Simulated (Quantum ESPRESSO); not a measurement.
# ZnS (F-43m): potentials for phonons, part 2 of 3

Wanted: the same phonon run on ZnS (F-43m) at several levels.

Quantum ESPRESSO 7.5; DFT LDA, scalar-relativistic, plane waves, JTH PAW pseudopotentials.

So far. Step 2 (A probe with smearing): A gap of 1.8 eV opens on this mesh, so the crystal is taken as an insulator; the start stands at -5.0 GPa. Step 4 (Self-consistent run for the response): The cell stands at 0.001 GPa, close enough for phonons.

The database entry behind the starting cell differs from later determinations by our own check (about 0.1 % short), so it need not match the best structure at ambient conditions.

### 5. Linear response at Γ

At q = 0 one unit cell holds all displacements; symmetry groups them into irreducible representations that are solved one by one. The response to a field gives ε∞ and the Born charges, which polar modes need.

The input, ph.in:

```
phonons
&INPUTPH
  prefix = 'x'
  outdir = './tmp'
  fildyn = 'g.dyn'
  tr2_ph = 1.0d-18
  epsil  = .true.
/
0.000000000000 0.000000000000 0.000000000000
```

The run is started by

```sh
OMP_NUM_THREADS=1 mpirun -n 4 ph.x -nk 4 -in ph.in > ph.out
```

The program printed:

```text
[banners, grids, parts of the stress and lines that vanish by symmetry left out]
[banner, memory and clock lines left out]
Program PHONON v.7.5

     ./tmp/x.save/

     file Zn.upf: wavefunction(s)  0S 0P 0P 3D 0D renormalized
     file S.upf: wavefunction(s)  3S 0S 3P 0P renormalized

     IMPORTANT: XC functional enforced from input :
     Exchange-correlation= PW
                           (   1   4   0   0   0   0   0)
     Any further DFT definition will be discarded
     Please, verify this is what you really want

     G-vector sticks info

     Check: negative core charge=   -0.000007

     negative rho (up, down):  5.340E-02 0.000E+00
     Reading collected, re-writing distributed wavefunctions in ./tmp/

     Number and degeneracy of irreps per q-point
       N         xq(1)         xq(2)         xq(3)   N irreps
       1   0.000000000   0.000000000   0.000000000       2
        3   3

     Calculation of q =    0.0000000   0.0000000   0.0000000

     phonons

     bravais-lattice index     =            0
     lattice parameter (alat)  =       7.0739  a.u.
     unit-cell volume          =     250.3053 (a.u.)^3
     number of atoms/cell      =            2
     number of atomic types    =            2
     kinetic-energy cut-off    =      50.0000  Ry
     charge density cut-off    =     250.0000  Ry
     convergence threshold     =      1.0E-18
     beta                      =       0.7000
     number of iterations used =            4
     Exchange-correlation= PW
                           (   1   4   0   0   0   0   0)

     celldm(1)=    7.07395  celldm(2)=    0.00000  celldm(3)=    0.00000
     celldm(4)=    0.00000  celldm(5)=    0.00000  celldm(6)=    0.00000

     crystal axes: (cart. coord. in units of alat)
               a(1) = (  0.0000  0.7071  0.7071 )
               a(2) = (  0.7071  0.0000  0.7071 )
               a(3) = (  0.7071  0.7071  0.0000 )

     reciprocal axes: (cart. coord. in units 2 pi/alat)
               b(1) = ( -0.7071  0.7071  0.7071 )
               b(2) = (  0.7071 -0.7071  0.7071 )
               b(3) = (  0.7071  0.7071 -0.7071 )

     Atoms inside the unit cell:

     Cartesian axes

     site n.  atom      mass           positions (alat units)
        1  Zn     65.3800   tau(    1) = (    0.35355    0.35355    0.35355  )
        2  S      32.0600   tau(    2) = (    0.00000    0.00000    0.00000  )

     Computing dynamical matrix for
                    q = (   0.0000000   0.0000000   0.0000000 )

     25 Sym.Ops. (with q -> -q+G )

     G cutoff =  316.8865  (  16625 G-vectors)     FFT grid: ( 36, 36, 36)
     G cutoff =  253.5092  (  12039 G-vectors)  smooth grid: ( 32, 32, 32)
     number of k points=    29
                       cart. coord. in units 2pi/alat
        k(    1) = (   0.0000000   0.0000000   0.0000000), wk =   0.0039062
        k(    2) = (   0.0883883   0.0883883  -0.0883883), wk =   0.0312500
        k(    3) = (   0.1767767   0.1767767  -0.1767767), wk =   0.0312500
        [... further k-points left out ...]

     PseudoPot. # 1 for Zn read from file:
     ./pseudo/Zn.upf
     Pseudo is Projector augmented-wave + core cor, Zval = 12.0
     Shape of augmentation charge: SINC**2
     Using radial grid of 1049 points,  6 beta functions with:
                l(1) =   0
                l(2) =   0
                l(3) =   1
                l(4) =   1
                l(5) =   2
                l(6) =   2
     Q(r) pseudized with 0 coefficients

     PseudoPot. # 2 for S  read from file:
     ./pseudo/S.upf
     Pseudo is Projector augmented-wave + core cor, Zval =  6.0
     Shape of augmentation charge: SINC**2
     Using radial grid of  999 points,  4 beta functions with:
                l(1) =   0
                l(2) =   0
                l(3) =   1
                l(4) =   1
     Q(r) pseudized with 0 coefficients

     Mode symmetry, T_d (-43m)  point group:

     Electric field:
     Dielectric constant
     Born effective charges as d Force / d E

     Atomic displacements:
     There are    2 irreducible representations

     Representation     1      3 modes -  To be done

     Representation     2      3 modes -  To be done

     Alpha used in Ewald sum =   2.5000

     negative rho (up, down):  5.340E-02 0.000E+00

     Electric Fields Calculation

      iter #   1   av.it.:   8.4
      thresh= 1.000E-02 alpha_mix =  0.700 |ddv_scf|^2 =  2.775E-07

      iter #   2   av.it.:  13.9
      thresh= 5.267E-05 alpha_mix =  0.700 |ddv_scf|^2 =  3.231E-08

      iter #   3   av.it.:  13.7
      thresh= 1.798E-05 alpha_mix =  0.700 |ddv_scf|^2 =  2.150E-10

      iter #   4   av.it.:  14.0
      thresh= 1.466E-06 alpha_mix =  0.700 |ddv_scf|^2 =  2.872E-12

      iter #   5   av.it.:  14.2
      thresh= 1.695E-07 alpha_mix =  0.700 |ddv_scf|^2 =  1.344E-13

      iter #   6   av.it.:  13.7
      thresh= 3.667E-08 alpha_mix =  0.700 |ddv_scf|^2 =  1.622E-16

      iter #   7   av.it.:  15.1
      thresh= 1.274E-09 alpha_mix =  0.700 |ddv_scf|^2 =  8.842E-18

      iter #   8   av.it.:  15.4
      thresh= 2.974E-10 alpha_mix =  0.700 |ddv_scf|^2 =  2.485E-20

     End of electric fields calculation

          Dielectric constant in cartesian axis

          (       6.311145232       0.000000000       0.000000000 )
          (       0.000000000       6.311145232       0.000000000 )
          (       0.000000000      -0.000000000       6.311145232 )

          Effective charges (d Force / dE) in cartesian axis without acoustic sum rule applied (asr)

           atom    1  Zn    Mean Z*:        1.90603
      Ex  (        1.90603       -0.00000       -0.00000 )
      Ey  (       -0.00000        1.90603        0.00000 )
      Ez  (        0.00000        0.00000        1.90603 )
           atom    2  S     Mean Z*:       -1.92900
      Ex  (       -1.92900       -0.00000        0.00000 )
      Ey  (        0.00000       -1.92900        0.00000 )
      Ez  (        0.00000        0.00000       -1.92900 )

          Effective charges Sum: Mean:       -0.02297
             -0.02297        0.00000        0.00000
             -0.00000       -0.02297        0.00000
             -0.00000        0.00000       -0.02297

          Effective charges (d Force / dE) in cartesian axis with asr applied:
           atom    1  Zn    Mean Z*:        1.91752
      E*x (        1.91752       -0.00000       -0.00000 )
      E*y (       -0.00000        1.91752        0.00000 )
      E*z (       -0.00000       -0.00000        1.91752 )
           atom    2  S     Mean Z*:       -1.91752
      E*x (       -1.91752        0.00000        0.00000 )
      E*y (        0.00000       -1.91752       -0.00000 )
      E*z (        0.00000        0.00000       -1.91752 )

     Representation #   1 modes #   1   2   3

     Self-consistent Calculation

      iter #   1   av.it.:   8.1
      thresh= 1.000E-02 alpha_mix =  0.700 |ddv_scf|^2 =  2.040E-07

      iter #   2   av.it.:  14.1
      thresh= 4.516E-05 alpha_mix =  0.700 |ddv_scf|^2 =  2.062E-08

      iter #   3   av.it.:  13.9
      thresh= 1.436E-05 alpha_mix =  0.700 |ddv_scf|^2 =  3.046E-10

      iter #   4   av.it.:  14.0
      thresh= 1.745E-06 alpha_mix =  0.700 |ddv_scf|^2 =  1.033E-12

      iter #   5   av.it.:  14.2
      thresh= 1.017E-07 alpha_mix =  0.700 |ddv_scf|^2 =  3.236E-14

      iter #   6   av.it.:  14.2
      thresh= 1.799E-08 alpha_mix =  0.700 |ddv_scf|^2 =  2.544E-16

[...]
End of self-consistent calculation

     Convergence has been achieved

     Representation #   2 modes #   4   5   6

     Self-consistent Calculation

[...]
iter #   3   av.it.:  14.3
      thresh= 1.799E-05 alpha_mix =  0.700 |ddv_scf|^2 =  2.048E-09

      iter #   4   av.it.:  14.1
      thresh= 4.525E-06 alpha_mix =  0.700 |ddv_scf|^2 =  1.137E-10

      iter #   5   av.it.:  14.3
      thresh= 1.066E-06 alpha_mix =  0.700 |ddv_scf|^2 =  4.996E-13

      iter #   6   av.it.:  14.9
      thresh= 7.069E-08 alpha_mix =  0.700 |ddv_scf|^2 =  4.214E-15

      iter #   7   av.it.:  14.3
      thresh= 6.492E-09 alpha_mix =  0.700 |ddv_scf|^2 =  1.917E-16

      iter #   8   av.it.:  14.6
      thresh= 1.385E-09 alpha_mix =  0.700 |ddv_scf|^2 =  1.277E-18

      iter #   9   av.it.:  14.7
      thresh= 1.130E-10 alpha_mix =  0.700 |ddv_scf|^2 =  5.706E-21

     End of self-consistent calculation

     Convergence has been achieved

     Number of q in the star =    1
     List of q in the star:
          1   0.000000000   0.000000000   0.000000000

          Dielectric constant in cartesian axis

          (       6.311145232       0.000000000       0.000000000 )
          (       0.000000000       6.311145232       0.000000000 )
          (       0.000000000      -0.000000000       6.311145232 )

          Effective charges (d Force / dE) in cartesian axis without acoustic sum rule applied (asr)

           atom    1  Zn    Mean Z*:        1.90603
      Ex  (        1.90603       -0.00000       -0.00000 )
      Ey  (       -0.00000        1.90603        0.00000 )
      Ez  (        0.00000        0.00000        1.90603 )
           atom    2  S     Mean Z*:       -1.92900
      Ex  (       -1.92900       -0.00000        0.00000 )
      Ey  (        0.00000       -1.92900        0.00000 )
      Ez  (        0.00000        0.00000       -1.92900 )

          Effective charges Sum: Mean:       -0.02297
             -0.02297        0.00000        0.00000
             -0.00000       -0.02297        0.00000
             -0.00000        0.00000       -0.02297

          Effective charges (d Force / dE) in cartesian axis with asr applied:
           atom    1  Zn    Mean Z*:        1.91752
      E*x (        1.91752       -0.00000       -0.00000 )
      E*y (       -0.00000        1.91752        0.00000 )
      E*z (       -0.00000       -0.00000        1.91752 )
           atom    2  S     Mean Z*:       -1.91752
      E*x (       -1.91752        0.00000        0.00000 )
      E*y (        0.00000       -1.91752       -0.00000 )
      E*z (        0.00000        0.00000       -1.91752 )

     Diagonalizing the dynamical matrix

     q = (    0.000000000   0.000000000   0.000000000 )

 **************************************************************************
     freq (    1) =       0.027283 [THz] =       0.910052 [cm-1]
     freq (    2) =       0.027283 [THz] =       0.910052 [cm-1]
     freq (    3) =       0.027283 [THz] =       0.910052 [cm-1]
     freq (    4) =       8.733108 [THz] =     291.305111 [cm-1]
     freq (    5) =       8.733108 [THz] =     291.305111 [cm-1]
     freq (    6) =       8.733108 [THz] =     291.305111 [cm-1]
 **************************************************************************

     Mode symmetry, T_d (-43m)  point group:

     freq (   1-   3) =          0.9  [cm-1]   --> T_2  G_15 P_4   I+R
     freq (   4-   6) =        291.3  [cm-1]   --> T_2  G_15 P_4   I+R
```

Elapsed: 54 s, on 4 MPI ranks of Arm Neoverse V2, shared host; 3.6 min of CPU time.

Read from the output:

| Property | Result |
| --- | --- |
| miss of the charge sum rule | 0.02297 e |
| largest acoustic frequency at the zone centre before the sum rule | 0.91 cm⁻¹ |
| highest optical zone-centre mode (no LO-TO term) | 291.3 cm⁻¹ |
| lowest optical zone-centre mode | 291.3 cm⁻¹ |
| mean high-frequency dielectric constant | 6.311 |
| largest Born charge in size (third of the trace) | 1.929 e |

Born charge (rows field, columns displacement), before the sum rule (e), principal values of the symmetric part by kind of site:

| atom | atoms with these values | low | middle | high | mean |
| --- | --- | --- | --- | --- | --- |
| Zn1 | 1 | 1.91 | 1.91 | 1.91 | 1.91 |
| S2 | 1 | -1.93 | -1.93 | -1.93 | -1.93 |

In full for Zn1:

```
1.91 0.00 0.00
0.00 1.91 0.00
0.00 0.00 1.91
```

High-frequency dielectric tensor:

```
6.31 0.00 0.00
0.00 6.31 0.00
0.00 0.00 6.31
```

The acoustic modes at Γ come out as far as 0.9 cm⁻¹ from zero, where they should vanish, a small numerical error; the Born charges miss their sum rule by 0.023 e, which is fair.

### 6. Zone-centre analysis

A rigid shift of the crystal must cost nothing, but grids and finite bases break this; the acoustic sum rule is imposed before the matrix is diagonalised again. With Born charges the intensities follow, and the static dielectric tensor.

The input, dynmat.in:

```
&INPUT
  fildyn = 'g.dyn'
  asr    = 'simple'
  fileig = 'dynmat.eig'
  lperm  = .true.
/
```

The run is started by

```sh
dynmat.x -in dynmat.in > dynmat.out
```

The program printed:

```text
[banner, memory and clock lines left out]
Program DYNMAT v.7.5

     Reading Dynamical Matrix from file g.dyn
     ...Force constants read
     ...epsilon and Z* read
     A direction for q was not specified:TO-LO splitting will be absent

     Polarizability (A^3 units)
     multiply by 0.360961 for Clausius-Mossotti correction
        15.676598    0.000000    0.000000
         0.000000   15.676598   -0.000000
         0.000000    0.000000   15.676598

     IR activities are in (D/A)^2/amu units

# mode   [cm-1]    [THz]      IR
    1     -0.00   -0.0000    0.0000
    2     -0.00   -0.0000    0.0000
    3     -0.00   -0.0000    0.0000
    4    291.30    8.7331    3.9434
    5    291.30    8.7331    3.9434
    6    291.30    8.7331    3.9434

Electronic dielectric permittivity tensor (relative, adimensional)
         6.311145    0.000000    0.000000
         0.000000    6.311145   -0.000000
         0.000000    0.000000    6.311145

 ... with zone-center polar mode contributions
         8.983292    0.000000    0.000000
         0.000000    8.983292    0.000000
         0.000000    0.000000    8.983292
```

Wall time 0.49 s (1 thread).

Numbers from this step:

```
mean static dielectric constant : 8.983
```

Unit eigenvectors of the mass-weighted matrix after the sum rule; no LO-TO term. The modes at Γ (shares of kinetic energy by element, %):

| mode | frequency (cm⁻¹) | symmetry | Zn % | S % |
| --- | --- | --- | --- | --- |
| 1 | 0.0 | acoustic | 67 | 33 |
| 2 | 0.0 | acoustic | 67 | 33 |
| 3 | 0.0 | acoustic | 67 | 33 |
| 4 | 291.3 | T2 | 33 | 67 |
| 5 | 291.3 | T2 | 33 | 67 |
| 6 | 291.3 | T2 | 33 | 67 |

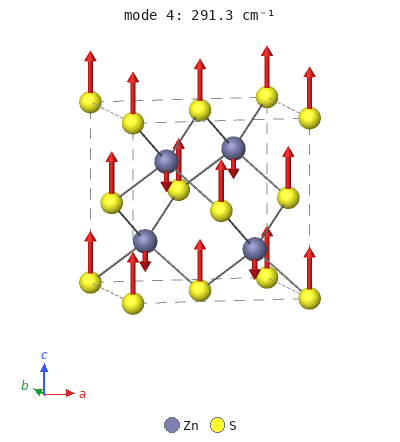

Displacement patterns of mode 4 at Γ; arrows are exaggerated. Bonds to atoms that aren't drawn are left out. Some periodic images of atoms are drawn too.

Degenerate modes summed, no LO-TO term. Infrared lines, with heights relative to the strongest:

| position (cm⁻¹) | lines merged | label | IR intensity, relative |
| --- | --- | --- | --- |
| 291 | 3 | T2 | 100 |

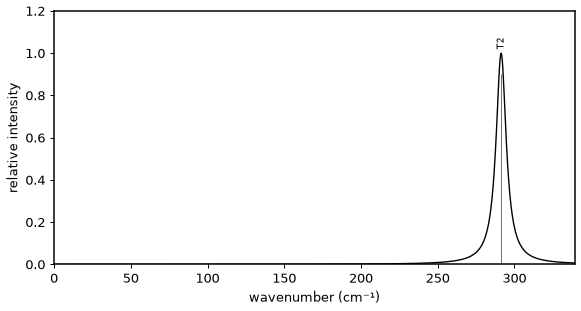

The infrared spectrum, broadened with Lorentzians of width 8 cm⁻¹; bars mark the lines.

Static dielectric tensor (ions relaxed, fixed cell):

```
8.98 0.00 0.00
0.00 8.98 0.00
0.00 0.00 8.98
```

The rule moves no optical mode by more than 0.1 cm⁻¹.

### 7. Modes along a direction of q (1 0 0)

A longitudinal polar mode sets up a macroscopic field that stiffens it; the term hangs on the direction from which q goes to zero.

The input, dynmat.in:

```
&INPUT
  fildyn = 'g.dyn'
  asr    = 'simple'
  fileig = 'dynmat.eig'
  q(1)   = 1.0
  q(2)   = 0.0
  q(3)   = 0.0
/
```

The run is started by

```sh
dynmat.x -in dynmat.in > dynmat.out
```

The program printed:

```text
[banner, memory and clock lines left out]
Program DYNMAT v.7.5

     Reading Dynamical Matrix from file g.dyn
     ...Force constants read
     ...epsilon and Z* read

     Polarizability (A^3 units)
     multiply by 0.360961 for Clausius-Mossotti correction
        15.676598    0.000000    0.000000
         0.000000   15.676598   -0.000000
         0.000000    0.000000   15.676598

     IR activities are in (D/A)^2/amu units

# mode   [cm-1]    [THz]      IR
    1     -0.00   -0.0000    0.0000
    2     -0.00   -0.0000    0.0000
    3      0.00    0.0000    0.0000
    4    291.30    8.7331    3.9434
    5    291.30    8.7331    3.9434
    6    347.55   10.4191    3.9434
```

It took 0.47 s on 1 thread.

Numbers from this step:

```
highest mode moved by the LO-TO term : 347.6 cm⁻¹
```

Zone-centre frequencies as printed; negative means imaginary. Modes:

| mode | frequency (cm⁻¹) |
| --- | --- |
| 1 | 0 |
| 2 | 0 |
| 3 | 0 |
| 4 | 291.3 |
| 5 | 291.3 |
| 6 | 347.6 |

The field moves one mode, from 291 to 348 cm⁻¹; the others stay.

### 8. Relaxing the cell and atoms, LDA, PseudoDojo NC

Each level has its own equilibrium cell, and frequencies belong to that cell.

The potential files change with the level, under the same file names as before.

This step: DFT LDA, scalar-relativistic, plane waves, PseudoDojo norm-conserving pseudopotentials (Quantum ESPRESSO 7.5).

The input, relax.in:

```
&CONTROL
  calculation   = 'vc-relax'
  prefix        = 'x'
  outdir        = './tmp'
  pseudo_dir    = './pseudo'
  tprnfor       = .true.
  tstress       = .true.
  forc_conv_thr = 2.0d-05
  etot_conv_thr = 1.0d-07
  nstep         = 40
/
&SYSTEM
  ibrav       = 0
  nat         = 2
  ntyp        = 2
  ecutwfc     = 76.0
  occupations = 'fixed'
  nbnd        = 15
/
&ELECTRONS
  conv_thr         = 1.0d-11
  mixing_beta      = 0.7
  electron_maxstep = 100
/
&IONS
/
&CELL
  press_conv_thr = 0.2
/
ATOMIC_SPECIES
 Zn     65.3800  Zn.upf
 S      32.0600  S.upf
CELL_PARAMETERS angstrom
     0.000000000    2.646962819    2.646962819
     2.646962819    0.000000000    2.646962819
     2.646962819    2.646962819    0.000000000
ATOMIC_POSITIONS crystal
 Zn     0.250000000   0.250000000   0.250000000
 S      0.000000000   0.000000000   0.000000000
K_POINTS automatic
 8 8 8 0 0 0
```

The run is started by

```sh
OMP_NUM_THREADS=1 mpirun -n 4 pw.x -nk 4 -in relax.in > relax.out
```

The program printed:

```text
[banners, grids, parts of the stress and lines that vanish by symmetry left out]
[banner, memory and clock lines left out]
Program PWSCF v.7.5

[...]
kinetic-energy cutoff     =      76.0000  Ry
     charge density cutoff     =     304.0000  Ry
     scf convergence threshold =      1.0E-11
[...]
energy convergence thresh.=      1.0E-07
     force convergence thresh. =      2.0E-05
     press convergence thresh. =      2.0E-01
     Exchange-correlation= SLA  PW   NOGX NOGC
                           (   1   4   0   0   0   0   0)
[...]
24 Sym. Ops. (no inversion) found
[...]
number of k points=    29
[...]
End of self-consistent calculation
[...]
highest occupied, lowest unoccupied level (ev):     7.9595   10.0915
!    total energy              =    -440.08037961 Ry
[...]
convergence has been achieved in  10 iterations
[...]
kinetic-energy cutoff     =      76.0000  Ry
     charge density cutoff     =     304.0000  Ry
     scf convergence threshold =      1.0E-13
[...]
press convergence thresh. =      2.0E-01
     Exchange-correlation= SLA  PW   NOGX NOGC
                           (   1   4   0   0   0   0   0)
[...]
24 Sym. Ops. (no inversion) found
[...]
number of k points=    29
[...]
End of self-consistent calculation
[...]
highest occupied, lowest unoccupied level (ev):     8.0036   10.1483
!    total energy              =    -440.08036779 Ry
[...]
convergence has been achieved in  12 iterations
[...]
atom    1 type  1   force =    -0.00000000    0.00000000    0.00000000
     atom    2 type  2   force =    -0.00000000    0.00000000    0.00000000
     Total force =     0.000000     Total SCF correction =     0.000000
[...]
total   stress  (Ry/bohr**3)                   (kbar)     P=       -0.22
[...]
XML data file, charge density, pseudopotentials, collected wavefunctions
```

Elapsed: 21 s, on 4 MPI ranks.

Little changed from the start: no atom moved by 0.005 Å and no cell edge by 0.1 %.

Read from the output:

| Property | Result |
| --- | --- |
| volume per atom | 18.49 Å³ |
| pressure | -0.02200 GPa |
| gap on the k-mesh | 2.145 eV |

The volume changes by -0.3 % from the cell with which this run began.

[end of part 2 of 3]

[Host names and launcher messages were left out of these logs when they were recorded.]

[Logs are printed without paths, hosts, clocks, repeated set-up lines and the standing remarks that a program may print on its own settings, such as how far it seeks lower states.]

[Hosts, paths, dates, database ids (printed as entryN), source tags and the programs' standing remarks are cut or masked in the printed files.]
